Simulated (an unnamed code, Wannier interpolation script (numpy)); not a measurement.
# NbRu: Hall response under strain, part 2 of 2

Aim: follow the Hall conductivities of NbRu as the cell is strained.

unnamed code; PBE, plane waves, spinors with spin–orbit coupling; Wannier interpolation.

So far. Step 7 (Sums over the zone): The model follows the run's bands within 1.5 eV of the Fermi energy to 34 meV r.m.s. and 290 meV at worst, inside the 50 and 400 meV that were set as limits. Step 7 (Sums over the zone): On the meshes from coarse to fine the spin Hall component z:xy at 300 K reads 39, 44 and 50 (hbar/e) S/cm. The last step changes it by about 11 %, so the sum is not converged.

## 8. Self-consistent run, the unnamed code

Level of this step: PBE plane-wave DFT on spinors with spin-orbit coupling, PAW potentials (unnamed code).

The cell is changed (volume strain -0.060, counted from the unstrained cell), and the chain is run anew.

The cell differs from the one that the last finished run ended in (a 3.059 → 2.939 Å, b 3.059 → 2.939 Å, c 3.446 → 3.311 Å).

File input.yaml:

```yaml
crystal:
  lattice:
    - [2.93875833, 0.0, 0.0]
    - [0.0, 2.93875833, 0.0]
    - [0.0, 0.0, 3.31100105]
  atoms:
    - { symbol: Nb, position: [0.0, 0.0, 0.0] }
    - { symbol: Ru, position: [0.5, 0.5, 0.5] }
kpoints:
  mp_grid: { grid: [7, 7, 6] }
  band_path:
    path:
      - [0.0, 0.0, 0.0]
      - [0.0, 0.5, 0.0]
      - [0.5, 0.5, 0.0]
      - [0.0, 0.0, 0.0]
      - [0.0, 0.0, 0.5]
      - [0.0, 0.5, 0.5]
    npoints: 15
scf:
  occupations: { method: fermi_dirac, width: 0.05 }
  n_extra_bands: 25
  max_iter: 120
hamiltonian:
  xc: pbe
magnetization:
  noncollinear: true
  spin_orbit: true
output:
  write_bands: true
  eigenvalues: true
checkpoint:
  write: ck
```

Command:

```
$ dft run input.yaml --threads 4 --pin off --max-ram 9216MiB --backend cpu --events-out ev --progress --plain --runs-dir out
```

Numbers of over 12 decimals in the logs are rounded to 6 here.

Log:

```text
[...]
Crystal: 2 atoms, lattice volume = 28.595 Å³
Basis set: ecut = 420 eV, 559 PW (Γ)
Bands: 54, of which v1, the nominal top of the filled ones, is band 29 counted from 1 (28 counted from 0)
Symmetry: 16 space group operations + 16 with time reversal
[...]
k-points: 40 of 294
Projection manifold: j_resolved (fully-relativistic pseudo-atomic orbitals)
[...]
k-point 0: bands = [... 25 lower, 20.7807, 21.8623, 21.8623, 23.5662, 23.5662, 25.1712, 25.1712, 27.4438, ... 21 higher]
  k-point 1: bands = [... 25 lower, 20.9085, 22.0141, 22.0141, 22.9086, 22.9086, 25.0689, 25.0689, 26.4453, ... 21 higher]
  k-point 2: bands = [... 25 lower, 21.2667, 21.4608, 21.4608, 22.4058, 22.4058, 24.4405, 24.4405, 24.7131, ... 21 higher]
  k-point 39: bands = [... 25 lower, 20.4631, 20.6199, 20.6199, 22.9714, 22.9714, 24.0900, 24.0900, 26.6206, ... 21 higher]
[key lines of the parts left out:]
SCF converged after 9 iterations
Magnetization: |M| = 0.0000 μB,  M = (+0.0000, +0.0000, +0.0000) μB
Free energy (F): -10433.631173 eV
Fermi energy:    23.338862 eV
```

Elapsed: 3.9 s, on 4 threads of AMD EPYC 9R14 (Zen 4), shared host; peak memory 0.56 GiB.

Read from the output:

* Fermi energy: 23.34 eV

The run, held to time reversal, converged; its Fermi energy lies at 23.34 eV on this program's zero.

## 9. The Wannier set

The Wannier step is made anew for this run.

Trial orbitals: Nb 5s, Nb 5p, Nb 4d, Ru 5s, Ru 5p and Ru 4d (36 spinor functions). The windows are counted from the Fermi energy of the run before: outer to 42.2 eV above it, frozen to 3.0 eV.

input.yaml, the sections that differ from step 8:

```yaml
kpoints:
  mp_grid: { grid: [7, 7, 6] }
checkpoint:
  read: ck
output:
  wannier:
    kmesh: [5, 5, 4]
    projections:
      - { species: Nb, l: s, shell: 5 }
      - { species: Nb, l: p, shell: 5 }
      - { species: Nb, l: d, shell: 4 }
      - { species: Ru, l: s, shell: 5 }
      - { species: Ru, l: p, shell: 5 }
      - { species: Ru, l: d, shell: 4 }
    seedname: w
    disentanglement:
      window: [15.46, 65.57]
      frozen_window: [15.46, 26.34]
      conv_tol: 1.0e-07
      mix: 1.0
    minimise: true
    conv_tol: 1.0e-05
    max_iter: 1500
    write_tb: true
# crystal, scf, hamiltonian, magnetization: as in step 8
```

Log:

```text
[...]
Crystal: 2 atoms, lattice volume = 28.595 Å³
Basis set: ecut = 420 eV, 559 PW (Γ)
Bands: 54, of which v1, the nominal top of the filled ones, is band 29 counted from 1 (28 counted from 0)
Symmetry: 16 space group operations + 16 with time reversal
[...]
k-points: 40 of 294
Projection manifold: j_resolved (fully-relativistic pseudo-atomic orbitals)
[...]
WARN: <dir> 1470 periodic images of 1466 elements of H(R) lie 4.88e-4 to 1.95e-3 Å beyond their element's nearest image, near the 9.77e-4 Å window within which an element is shared among its images; whether they share it moves the interpolated H(k) by 3.8e-2 eV (Frobenius norm, root mean square over the Brillouin zone); at the model's own mesh points H(k) does not change
[key lines of the parts left out:]
SCF converged after 2 iterations
Magnetization: |M| = 0.0000 μB,  M = (+0.0000, +0.0000, +0.0000) μB
Free energy (F): -10433.631173 eV
Fermi energy:    23.338868 eV
```

Run time: 25 s. Hardware: 4 threads; peak memory 0.89 GiB; 85 s of CPU time.

Numbers from this step:

| Property | Result |
| --- | --- |
| gauge-invariant spread | 31.97 Å² |
| total spread | 37.79 Å² |
| line searches of the spread | 37 |
| subspace iterations | 964 |
| mean miss of frozen states between mesh points | 0.005050 eV |

The run warns that some states missed the solver's threshold; the test on the path below shows whether that reached the model.

## 10. Sums over the zone

The script again builds its own model from the overlaps and sums it.

File berry.in:

```
seed = w
model = projections
fermi_energy = 23.33886
temperature = 300
threads = 4
electrons = 13
meshes = 20 20 16  40 40 32  65 65 52
reduce_mesh = true
outer_window = 15.46 63.46
frozen_window = 15.46 26.34
subspace_iterations = 15
spread_steps = 150
start = atomic
broadening = 0.1
bands_file = bands.tsv
path = 0 0 0  0 0.5 0  0.5 0.5 0  0 0 0  0 0 0.5  0 0.5 0.5
check_window = 1.5
```

Command:

```
$ python berry.py berry.in
```

Log:

```text
Wannier interpolation of Berry-phase quantities

 bands 88, functions 36, k-points 100 (5 5 4), neighbours 6
 states in the outer window: 62 to 70; frozen: 16 to 22
 subspace: Omega_I = 32.7943 A^2 after 15 iterations; least singular value of the projections 2.61e-02; spread descent 150 steps; share on the trial orbitals 0.9848
 total spread 39.6251 A^2
   n      centre (A)                     spread (A^2)
   1    0.8097   -0.0017    0.0001     1.2964
   2   -0.8095    0.0035   -0.0001     1.2965
   3   -0.0001    0.0000    0.8806     1.2406
   4    0.0000    0.0000   -0.8807     1.2390
   5   -0.8098    0.0018    0.0000     1.2963
   6    0.8098   -0.0038   -0.0001     1.2962
[...]
sums are averaged over 32 operations of the point group (16 with time reversal)
 Fermi level of the model for 13 electrons at 300 K: 23.3206 eV (-18 meV from the typed one)

 bands on the path within 1.5 eV of the Fermi level: miss against the run's own, r.m.s. 57.8 meV, largest 315 meV (790 levels)
 model ready after 18 s

 anomalous Hall conductivity at the Fermi level (S/cm)
   mesh            T = 0: yz          zx          xy    |  T: yz          zx          xy       seconds   points summed
   20   20   16          0.0         0.0         0.0  |         0.0         0.0         0.0       3.6      6400
   40   40   32          0.0         0.0         0.0  |         0.0         0.0         0.0       4.4      7500
   65   65   52          0.0         0.0         0.0  |         0.0         0.0         0.0      10.9     19600
 mesh 20 20 16: spin Hall z:xy x:yz y:zx      81.1       5.7      86.6; orbital    4662.9    2922.6    3078.8; Nernst   0.000   0.000   0.000
 mesh 40 40 32: spin Hall z:xy x:yz y:zx      53.5      42.7      56.5; orbital    4670.2    2974.1    3263.8; Nernst   0.000   0.000   0.000
 mesh 65 65 52: spin Hall z:xy x:yz y:zx      64.1      41.5      76.3; orbital    4678.9    2982.3    3255.8; Nernst   0.000   0.000   0.000
 largest part removed by the averaging on the shifted mesh 20 20 16 (noise of model and mesh): ahc 15, shc 31, ohc 344

 at the Fermi level, T = 300 K: states below 12.999, density of states 2.165 /eV a cell
[...]
plasma energies xx yy zz (eV):    8.059    8.059    7.833
[...]
spin Hall conductivity ((hbar/e) S/cm); rows current, columns field
   x         0.0        0.0        0.0
             0.0        0.0       41.5
             0.0      -76.3        0.0
   y         0.0        0.0      -41.5
             0.0        0.0        0.0
            76.3        0.0        0.0
   z         0.0       64.1        0.0
           -64.1        0.0        0.0
             0.0        0.0        0.0
 orbital (atom-centred) Hall conductivity ((hbar/e) S/cm); rows current, columns field
   x         0.0        0.0        0.0
             0.0        0.0     2982.3
             0.0    -3255.8        0.0
   y         0.0        0.0    -2982.3
             0.0        0.0        0.0
          3255.8        0.0        0.0
   z         0.0     4678.9        0.0
         -4678.9        0.0        0.0
             0.0        0.0        0.0
[...]
done after 37 s
```

The job ended after 38 s (4 threads; peak memory 0.52 GiB).

The model misses the run's bands near the Fermi energy by more than 50 meV r.m.s. or 400 meV, so its sums are not taken as properties.

This step gave:

* least singular value of the projections: 0.02615
* miss along the path near the Fermi energy, r.m.s.: 0.05784 eV
* miss along the path near the Fermi energy, largest: 0.3150 eV

## 11. Side by side

| run | spin Hall conductivity ((hbar/e) S/cm) | miss along the path near the Fermi energy, r.m.s. (eV) | core-minutes |
| --- | --- | --- | --- |
| unstrained | 46 | 0.0410 | 4.4 |
| volume strain +0.060 | 50 | 0.0337 | 4.1 |

The runs together, line x:yz. Table of spin Hall conductivity, x:yz by shift of the Fermi energy, zero at the neutral filling; values in (hbar/e) S/cm:

```csv
shift of the Fermi energy (eV),unstrained,volume strain +0.060
-1.50,15.8,-188
-1.25,74.2,59.9
-1.00,210,163
-0.75,468,290
-0.50,282,318
-0.25,125,131
0.00,78.0,80.0
0.25,22.6,3.6
0.50,-202,-207
0.75,9,48.7
1.00,18.7,-44.6
1.25,-137,-139
1.50,54.5,185
```

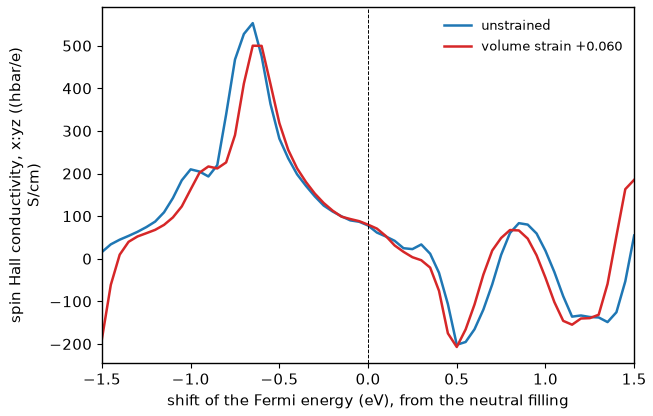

Spin Hall conductivity, x:yz, plotted against shift of the Fermi energy.

The three components z:xy, x:yz and y:zx, in (ħ/e) S/cm:

```
                 run  z:xy  x:yz  y:zx
          unstrained    46    78   104
volume strain +0.060    50    80   113
```

## 12. Outcome

```
spin Hall conductivity z:xy, unstrained           : 46 (hbar/e) S/cm
spin Hall conductivity z:xy, volume strain +0.060 : 50 (hbar/e) S/cm
```

In words: The component that moves most, y:zx, spans 104 to 113 (ħ/e) S/cm over the 2 runs whose values stand, and z:xy spans 46 to 50. Atoms moved with the cell and were not relaxed. Only the intrinsic part is computed; wherever there are carriers, scattering adds side-jump and skew parts of either sign.

[Logs and program files are shortened in this print: banners, set-up blocks, solver, clock and traceback lines can be left out without a mark of their own.]

[Logs are printed without paths, hosts, clocks, repeated set-up lines and the standing remarks that a program may print on its own settings, such as how far it seeks lower states.]

[Hosts, paths, dates, database ids (printed as entryN), source tags and the programs' standing remarks are cut or masked in the printed files.]

[Where a cell is said to come from a database of computed structures, the database is the Materials Project.]

[Lattice constants of own cells that a recipe calls measured were typed without a cited source.]
